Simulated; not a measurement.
# C₄H₅F: single points with varied inputs, part 2 of 2

Gaussian basis; the settings change from run to run. The steps go on from the part before.

## (7) r2SCAN0/cc-pVTZ-DK

This run has atoms shaken by 0.15 Å, finite nuclei.

in.yaml reads:

```yaml
crystal:
  periodic: [false, false, false]
  atoms:
    - {symbol: C, position_ang: [-0.638854, -1.417588, -0.128193]}
    - {symbol: C, position_ang: [0.461992, -0.290284, 0.266221]}
    - {symbol: F, position_ang: [0.983550, -1.128530, 0.913052]}
    - {symbol: C, position_ang: [0.030384, 1.138137, 0.724448]}
    - {symbol: C, position_ang: [0.797254, 1.222530, -0.442479]}
    - {symbol: H, position_ang: [-1.256240, -1.573355, 0.736648]}
    - {symbol: H, position_ang: [-0.085240, -1.866976, -0.899794]}
    - {symbol: H, position_ang: [-1.366581, -0.671800, -0.946597]}
    - {symbol: H, position_ang: [-0.411374, 1.912534, 1.173849]}
    - {symbol: H, position_ang: [1.232467, 1.302913, -1.275083]}
basis:
  gaussian: {orbitals: cc-pVTZ-DK, nuclear_model: gaussian}
hamiltonian: {xc: {name: r2SCAN0}}
output: {forces: true}
```

The run is started by

```sh
$ dft run in.yaml --threads 2 --pin off --events-out ev --progress --plain --max-ram 4352MiB
```

Output, shortened:

```text
Functional definition: r2SCAN0
  name "r2SCAN0"
  cite "Bursch, Neugebauer, Ehlert & Grimme, J. Chem. Phys. 156, 134105 (2022) doi:10.1063/5.0086040"
  cite "Furness, Kaplan, Ning, Perdew & Sun, J. Phys. Chem. Lett. 11, 8208 (2020) doi:10.1021/acs.jpclett.0c02405"
  cite "Furness, Kaplan, Ning, Perdew & Sun, J. Phys. Chem. Lett. 11, 9248 (2020) doi:10.1021/acs.jpclett.0c03077"
  parent r2scan
[...]
1142 factors; their error is unknown
[...]
mean field -6940.15673775 eV, -255.0460559051 hartree, gradient 5.6e-5 eV, S^2 0.000000; 0 other end points of the search recorded, 0 dependent functions left out
[...]
reference -6940.15674547 eV, -255.0460561889 hartree; 19, 19 occupied and 201, 201 virtual orbitals, 1142 factors
Total energy: -6940.15674547 eV, -255.0460561889 hartree
Relativity: scalar
Atom 0 at    -0.638854    -1.417588    -0.128193 Å, force    -3.500689     8.522785    -5.498270 eV/Å
Atom 1 at     0.461992    -0.290284     0.266221 Å, force    -9.548450     8.031039    -5.765864 eV/Å
Atom 2 at     0.983550    -1.128530     0.913052 Å, force    10.279688    -5.519960     8.455812 eV/Å
Atom 3 at     0.030384     1.138137     0.724448 Å, force     5.092070    -3.020180    -6.522349 eV/Å
Atom 4 at     0.797254     1.222530    -0.442479 Å, force    -5.246063    -5.824449    10.792615 eV/Å
Atom 5 at    -1.256240    -1.573355     0.736648 Å, force     0.398228    -1.240576    -0.135768 eV/Å
Atom 6 at    -0.085240    -1.866976    -0.899794 Å, force     0.107521    -2.357478     0.142076 eV/Å
Atom 7 at    -1.366581    -0.671800    -0.946597 Å, force     1.160977    -2.527574     2.297748 eV/Å
Atom 8 at    -0.411374     1.912534     1.173849 Å, force    -1.948096     2.316575     2.385508 eV/Å
Atom 9 at     1.232467     1.302913    -1.275083 Å, force     3.204813     1.619820    -6.151508 eV/Å
Dipole moment:     0.030115     0.164957    -0.046417 e Å
```

Run time: 9 s. Hardware: 2 threads of Arm Neoverse V1, shared host; peak memory 0.52 GiB.

Largest force 14.410 eV/Å, dipole 0.84 D.

## (8) B3LYP5/x2c-TZVPPall

This run has charge -1, multiplicity 2, atoms shaken by 0.08 Å, density fitting with def2-universal-jkfit.

in.yaml reads:

```yaml
crystal:
  periodic: [false, false, false]
  atoms:
    - {symbol: C, position_ang: [-0.731037, -1.111750, -0.438813]}
    - {symbol: C, position_ang: [0.356643, -0.096352, 0.277824]}
    - {symbol: F, position_ang: [1.050732, -0.902402, 1.018514]}
    - {symbol: C, position_ang: [-0.046721, 1.290558, 0.557782]}
    - {symbol: C, position_ang: [0.737318, 1.130087, -0.350097]}
    - {symbol: H, position_ang: [-1.237260, -1.635591, 0.442948]}
    - {symbol: H, position_ang: [-0.060711, -1.820794, -0.986025]}
    - {symbol: H, position_ang: [-1.410949, -0.597261, -1.104774]}
    - {symbol: H, position_ang: [-0.198873, 1.740256, 1.361980]}
    - {symbol: H, position_ang: [1.336969, 1.374463, -1.300692]}
basis:
  gaussian: {orbitals: x2c-TZVPPall, fitting: {mean_field: def2-universal-jkfit}}
total_charge: -1
magnetization: {spin_polarized: true, initial_magnetization: 1}
hamiltonian: {xc: {name: B3LYP5}}
```

The command is unchanged.

Output, shortened:

```text
Functional definition: B3LYP5
  name "B3LYP5"
  cite "Stephens, Devlin, Chabalowski & Frisch, J. Phys. Chem. 98, 11623 (1994) doi:10.1021/j100096a001"
  cite "Becke, Phys. Rev. A 38, 3098 (1988) doi:10.1103/PhysRevA.38.3098"
  cite "Lee, Yang & Parr, Phys. Rev. B 37, 785 (1988) doi:10.1103/PhysRevB.37.785"
  cite "Vosko, Wilk & Nusair, Can. J. Phys. 58, 1200 (1980) doi:10.1139/p80-159"
[...]
467 factors; integrals over basis functions are off by at most 1.7e0 eV
[...]
mean field -6943.28876794 eV, -255.1611558916 hartree, gradient 1.7e-5 eV, S^2 0.753038; 3 other end points of the search recorded, 0 dependent functions left out
reference -6943.28901131 eV, -255.1611648353 hartree; 20, 19 occupied and 205, 206 virtual orbitals, 467 factors
Total energy: -6943.28901131 eV, -255.1611648353 hartree
Relativity: scalar
```

Run time: 10 s. Hardware: 2 threads of Arm Neoverse V1, shared host; peak memory 0.38 GiB.

⟨S²⟩ 0.753.

## (9) RPA/ANO-RCC-VTZP

Set apart from the defaults: correlated electrons set to all.

in.yaml reads:

```yaml
crystal:
  periodic: [false, false, false]
  atoms:
    - {symbol: C, position_ang: [-0.677282, -1.056916, -0.340122]}
    - {symbol: C, position_ang: [0.311036, -0.105453, 0.262259]}
    - {symbol: F, position_ang: [1.170895, -0.829686, 1.093178]}
    - {symbol: C, position_ang: [0.070409, 1.287248, 0.637051]}
    - {symbol: C, position_ang: [0.873278, 1.088787, -0.366755]}
    - {symbol: H, position_ang: [-1.252158, -1.555747, 0.443436]}
    - {symbol: H, position_ang: [-0.161404, -1.825274, -0.920446]}
    - {symbol: H, position_ang: [-1.366186, -0.524605, -0.996264]}
    - {symbol: H, position_ang: [-0.414619, 1.975418, 1.310504]}
    - {symbol: H, position_ang: [1.529232, 1.494929, -1.119843]}
basis:
  gaussian: {orbitals: ANO-RCC-VTZP}
hamiltonian: {xc: {name: HF}}
correlation: {method: rpa, electrons: all}
```

Launched as before.

Output:

```text
Functional definition: HF
  name "HF"
  cite "Fock, Z. Phys. 61, 126 (1930) doi:10.1007/BF01340294"
  parent pbe
  exchange = exact_x
  correlation = 0
1277 factors; integrals over basis functions are off by at most 8.8e-4 eV
mean field evaluation 1: about -6907.3062 eV, gradient 3.5e1 eV
mean field evaluation 2: about -6908.1951 eV, gradient 3.5e1 eV
mean field evaluation 4: about -6911.1896 eV, gradient 4.2e0 eV
mean field evaluation 8: about -6911.2436 eV, gradient 2.1e-1 eV
mean field evaluation 16: about -6911.2438 eV, gradient 2.5e-6 eV
mean field -6911.24377460 eV, -253.9835241071 hartree, gradient 2.5e-6 eV, S^2 0.000000; 0 other end points of the search recorded, 0 dependent functions left out
reference -6911.24377460 eV, -253.9835241071 hartree; 19, 19 occupied and 201, 201 virtual orbitals, 1277 factors
Total energy: -6942.60063652 eV, -255.1358675284 hartree
Relativity: scalar
```

Wall time 13 s (2 threads of Arm Neoverse V1, shared host); peak memory 0.55 GiB.

## (10) wB97M-V/cc-pVDZ

Set apart from the defaults: charge +1, multiplicity 2, coordinates scaled by 1.25, density fitting with cc-pVTZ-jkfit, finite nuclei, the search for lower states set to full.

in.yaml reads:

```yaml
crystal:
  periodic: [false, false, false]
  atoms:
    - {symbol: C, position_ang: [-0.846602, -1.321145, -0.425153]}
    - {symbol: C, position_ang: [0.388795, -0.131816, 0.327824]}
    - {symbol: F, position_ang: [1.463619, -1.037108, 1.366473]}
    - {symbol: C, position_ang: [0.088011, 1.609060, 0.796314]}
    - {symbol: C, position_ang: [1.091597, 1.360984, -0.458443]}
    - {symbol: H, position_ang: [-1.565197, -1.944684, 0.554295]}
    - {symbol: H, position_ang: [-0.201755, -2.281592, -1.150558]}
    - {symbol: H, position_ang: [-1.707732, -0.655756, -1.245330]}
    - {symbol: H, position_ang: [-0.518274, 2.469273, 1.638130]}
    - {symbol: H, position_ang: [1.911540, 1.868661, -1.399804]}
basis:
  gaussian: {orbitals: cc-pVDZ, fitting: {mean_field: cc-pVTZ-jkfit}, nuclear_model: gaussian}
total_charge: 1
magnetization: {spin_polarized: true, initial_magnetization: 1}
hamiltonian: {xc: {name: wB97M-V}}
scf: {lower_state_search: full}
output: {forces: true}
```

Launched as before.

Output:

```text
Functional definition: wB97M-V
  name "wB97M-V"
  cite "Mardirossian & Head-Gordon, J. Chem. Phys. 144, 214110 (2016) doi:10.1063/1.4952647"
  cite "Becke, J. Chem. Phys. 107, 8554 (1997) doi:10.1063/1.475007"
  cite "Vydrov & Van Voorhis, J. Chem. Phys. 133, 244103 (2010) doi:10.1063/1.3521275"
  # Of w^i u^j: cxij and so on, Table III.
  parameter omega = 0.3/bohr
  parameter cx = 0.15
  parameter cx01 = 1.007
  parameter cx10 = 0.259
  parameter css00 = 0.443
  parameter css04 = -1.437
  parameter css10 = -4.535
  parameter css20 = -3.390
  parameter css43 = 4.278
  parameter cos00 = 1.000
  parameter cos10 = 1.358
  parameter cos20 = 2.924
  parameter cos21 = -8.812
  parameter cos60 = -1.390
  parameter cos61 = 9.142
  parameter b = 6.0
  parameter c = 0.01
  gx(w, u) = 1 - cx + cx01*u + cx10*w
  gss(w, u) = css00 + css04*u^4 + css10*w + css20*w^2 + css43*w^4*u^3
  gos(w, u) = cos00 + cos10*w + (cos20 + cos21*u)*w^2 + (cos60 + cos61*u)*w^6
  exchange = spin_sum(e_x_unif_sr(omega)*gx(b97_w, b97_u_x)) + cx*exact_x_sr(omega) + exact_x_lr(omega)
  correlation = spin_sum(e_c_pw_mod_same_spin*gss(b97_w, b97_u_same))
      + integral(e_c_pw_mod_opposite_spin*gos(b97_w_opposite, b97_u_opposite)) + vv10(b, c)
545 factors; integrals over basis functions are off by at most 1.6e-1 eV
545 factors; integrals over basis functions are off by at most 3.2e-7 eV
mean field evaluation 1: about -6913.7461 eV, gradient 4.2e1 eV
mean field evaluation 2: about -6913.7513 eV, gradient 4.2e1 eV
mean field evaluation 4: about -6920.4963 eV, gradient 1.2e1 eV
mean field evaluation 8: about -6921.7564 eV, gradient 4.6e-1 eV
mean field evaluation 16: about -6921.7681 eV, gradient 9.6e-3 eV
mean field evaluation 32: about -6921.7681 eV, gradient 3.5e-6 eV
mean field evaluation 64: about -6921.7680 eV, gradient 2.4e-2 eV
mean field evaluation 96: about -6921.7661 eV, gradient 7.5e-2 eV
mean field evaluation 128: about -6921.2598 eV, gradient 6.2e0 eV
mean field evaluation 160: about -6921.7681 eV, gradient 4.3e-5 eV
mean field evaluation 192: about -6921.7681 eV, gradient 1.1e-4 eV
mean field evaluation 224: about -6921.7681 eV, gradient 3.4e-4 eV
mean field evaluation 256: about -6921.7681 eV, gradient 7.1e-4 eV
mean field -6921.76806199 eV, -254.3702845353 hartree, gradient 3.5e-6 eV, S^2 0.762419; 10 other end points of the search recorded, 0 dependent functions left out
the calculation of the forces begins
reference -6921.76810126 eV, -254.3702859784 hartree; 19, 18 occupied and 76, 77 virtual orbitals, 545 factors
Total energy: -6921.76810126 eV, -254.3702859784 hartree
Atom 0 at    -0.846602    -1.321145    -0.425153 Å, force    -1.110046    -0.965211    -0.697004 eV/Å
Atom 1 at     0.388795    -0.131816     0.327824 Å, force     1.339288     1.683383     0.738311 eV/Å
Atom 2 at     1.463619    -1.037108     1.366473 Å, force    -3.396650     3.254524    -3.360151 eV/Å
Atom 3 at     0.088011     1.609060     0.796314 Å, force     1.884462    -2.442862    -2.245509 eV/Å
Atom 4 at     1.091597     1.360984    -0.458443 Å, force    -2.151543    -1.445128     2.800604 eV/Å
Atom 5 at    -1.565197    -1.944684     0.554295 Å, force     2.666612     2.368840    -2.970383 eV/Å
Atom 6 at    -0.201755    -2.281592    -1.150558 Å, force    -1.749691     3.460106     2.551788 eV/Å
Atom 7 at    -1.707732    -0.655756    -1.245330 Å, force     3.058288    -1.924704     2.826210 eV/Å
Atom 8 at    -0.518274     2.469273     1.638130 Å, force     2.089605    -2.577809    -2.772536 eV/Å
Atom 9 at     1.911540     1.868661    -1.399804 Å, force    -2.630325    -1.411140     3.128670 eV/Å
Dipole moment:    -0.455116     1.092788    -0.580063 e Å
```

Run time: 74 s. Hardware: 2 threads of Arm Neoverse V1, shared host; peak memory 0.4 GiB.

Largest force 5.781 eV/Å, ⟨S²⟩ 0.762.

## (11) The runs in one table

| level | charge | multiplicity | geometry | functions | energy (eV) | time |
| --- | --- | --- | --- | --- | --- | --- |
| PBE0/6-31G* | 0 | 1 | relaxed, point charge | 85 | -6936.151 | 1.1 s |
| wB97M-V/def2-TZVPP | 0 | 1 | relaxed | 225 | -6944.180 | 15 s |
| B3LYP/ANO-RCC-VTZP | 0 | 1 | relaxed | 220 | -6951.240 | 20 s |
| SVWN5/def2-TZVPP | 0 | 1 | shaken | 225 | -6885.785 | 23 s |
| LC-wPBE/ANO-RCC-VTZP | -1 | 2 | relaxed | 220 | -6945.610 | 73 s |
| r2SCAN0/cc-pVTZ-DK | 0 | 1 | shaken | 220 | -6940.157 | 9 s |
| B3LYP5/x2c-TZVPPall | -1 | 2 | shaken | 225 | -6943.289 | 10 s |
| RPA/ANO-RCC-VTZP | 0 | 1 | relaxed | 220 | -6942.601 | 13 s |
| wB97M-V/cc-pVDZ | 1 | 2 | scaled | 95 | -6921.768 | 74 s |

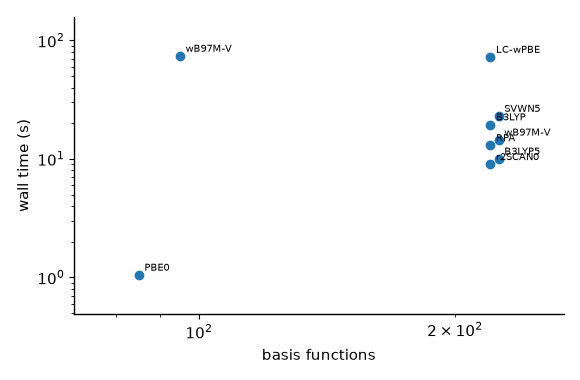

Wall time against the number of basis functions (shared host).

## (12) What came out

This closing draws on all 2 parts.

```
                                         quantity                  value
                                             runs                      9
                                         quickest     PBE0/6-31G*, 1.1 s
                                          slowest  wB97M-V/cc-pVDZ, 74 s
spread of total energies, same state and geometry                 8.6 eV
                  dipole, same state and geometry         2.19 to 2.29 D
```

What this shows: wB97M-V/cc-pVDZ took 71 times as long as PBE0/6-31G*. The jobs differ in tasks and options as well as level. The totals spread over 9 eV; they can't be compared across methods or bases. At the PBE0-D4/def2-TZVP geometry and in the same state, runs without warnings or point charges leave forces up to 0.51 eV/Å (B3LYP/ANO-RCC-VTZP), against 19.3 eV/Å where the atoms were moved.
